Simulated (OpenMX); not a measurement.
## A series of single points on Be

System: Be (2 atoms in the cell).
Method: Kohn-Sham DFT of a periodic cell, PBE, OpenMX 2013 PBE set, no spin polarisation (OpenMX 3.8.5).

The 7 runs differ only in the geometry, by an even scaling of the cell at fixed fractional positions. The structure derives from an entry of the Crystallography Open Database.

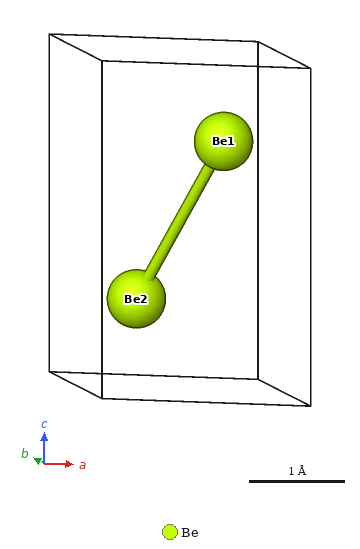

Figure 1. The structure of run 4 (ball-and-stick view of the cell of the calculation, seen slightly off an axis; atoms are numbered from 1 in the order of the input). An atom can appear more than once, as a periodic image.

### Input of run 4
```
System.CurrrentDirectory             ./
System.Name                          Be
DATA.PATH                            ./DFT_DATA13
level.of.stdout                      1
level.of.fileout                     0
Species.Number                       1
<Definition.of.Atomic.Species
  Be  Be7.0-s2p1             Be_PBE13
Definition.of.Atomic.Species>

Atoms.Number                         2
Atoms.SpeciesAndCoordinates.Unit     FRAC
<Atoms.SpeciesAndCoordinates
    1  Be    0.6666666667    0.3333333333    0.7500000000   1.000  1.000
    2  Be    0.3333333333    0.6666666667    0.2500000000   1.000  1.000
Atoms.SpeciesAndCoordinates>

Atoms.UnitVectors.Unit               Ang
<Atoms.UnitVectors
     2.2853000000    0.0000000000    0.0000000000
    -1.1426500000    1.9791278553    0.0000000000
     0.0000000000    0.0000000000    3.5842000000
Atoms.UnitVectors>

scf.XcType                           GGA-PBE
scf.SpinPolarization                 off
scf.ElectronicTemperature            580.226
scf.energycutoff                     300.0
scf.maxIter                          100
scf.EigenvalueSolver                 band
scf.Kgrid                            13 13 9
scf.Mixing.Type                      rmm-diisk
scf.Init.Mixing.Weight               0.05
scf.Min.Mixing.Weight                0.001
scf.Max.Mixing.Weight                0.3
scf.Mixing.History                   25
scf.Mixing.StartPulay                8
scf.criterion                        1.0e-8
scf.stress.tensor                    on
MD.Type                              nomd
Band.dispersion                      on
Band.Nkpath                          9
<Band.kpath
   17   0.000000  0.000000  0.000000    0.500000  0.000000  0.000000  G M
   10   0.500000  0.000000  0.000000    0.333333  0.333333  0.000000  M K
   19   0.333333  0.333333  0.000000    0.000000  0.000000  0.000000  K G
    9   0.000000  0.000000  0.000000    0.000000  0.000000  0.500000  G A
   17   0.000000  0.000000  0.500000    0.500000  0.000000  0.500000  A L
   10   0.500000  0.000000  0.500000    0.333333  0.333333  0.500000  L H
   19   0.333333  0.333333  0.500000    0.000000  0.000000  0.500000  H A
    9   0.500000  0.000000  0.500000    0.500000  0.000000  0.000000  L M
    9   0.333333  0.333333  0.000000    0.333333  0.333333  0.500000  K H
Band.kpath>
```

Command:
```bash
openmx Be.dat -nt 1 > Be.std
```

Run 6 has the same physical settings and fractional positions; its lattice vectors (Å) are:
```
   2.315373    0.000000    0.000000
  -1.157687    2.005172    0.000000
   0.000000    0.000000    3.631366
```

### Results, with one run withheld

| run | volume per atom (Å³) | free energy per atom, from the lowest run given (meV) |
| --- | --- | --- |
| 1 | 7.619 | 5.95 |
| 2 | 7.781 | 1.52 |
| 3 | 7.943 | 0.00 |
| 4 | 8.105 | 1.17 |
| 5 | 8.268 | 4.80 |
| 6 | 8.430 | ? |
| 7 | 8.592 | 18.61 |

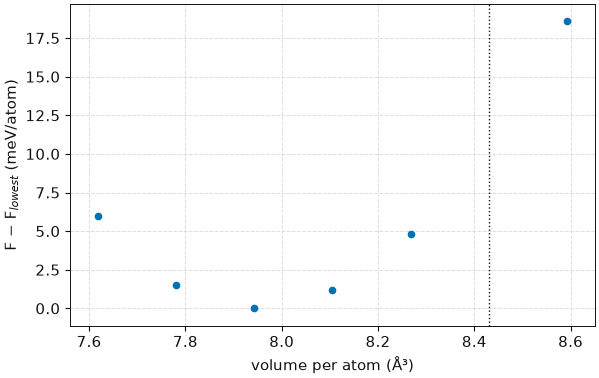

Figure 2. Free energy per atom of the runs given; the dotted line marks run 6.

What should run 6 give?

A cubic polynomial in V^(−2/3) (the Birch–Murnaghan form), fitted to the 6 runs given, misses them by at most 0.01 meV per atom. With x = V^(−2/3) − 0.24915 Å⁻², it reads F = 0.4005 − 428.85 x + 1.1535e+05 x² − 1.6909e+05 x³ (meV per atom). At run 6 it gives 10.68 meV per atom, and the run itself gives 10.68. The fit has its minimum at 7.951 Å³ per atom, where V d²F/dV² gives 129 GPa. Cell shape and fractional positions are held, so this is the stiffness under even scaling; the relaxed bulk modulus wasn't computed.

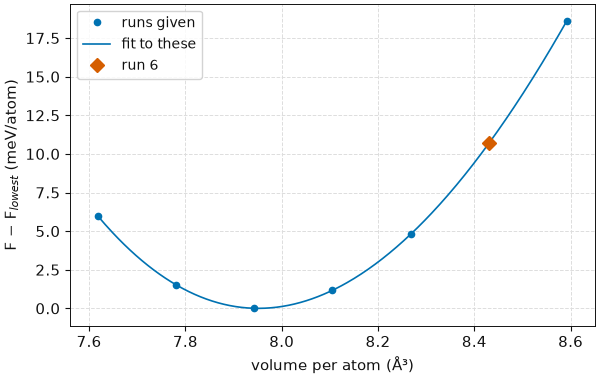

Figure 3. The fit and the withheld run.

### Some lines of the output (run 6)
```
[...]
  Cell_Volume =    113.772985136514 (Bohr^3)
        Total energy (Hartree) at MD = 1
   kloop=0
   kloop=1
   kloop=760
```

Notes: With a small basis of atomic orbitals these values can differ much from converged plane-wave results.

Wall time of the runs with 2 atoms in the input: PBE single point (5 runs), 18 to 21 s each; PBE band structure, 21 s. They ran on one thread of AMD EPYC 9R45 (Zen 5). Each time covers all that its run computed. The hosts were shared with other jobs.
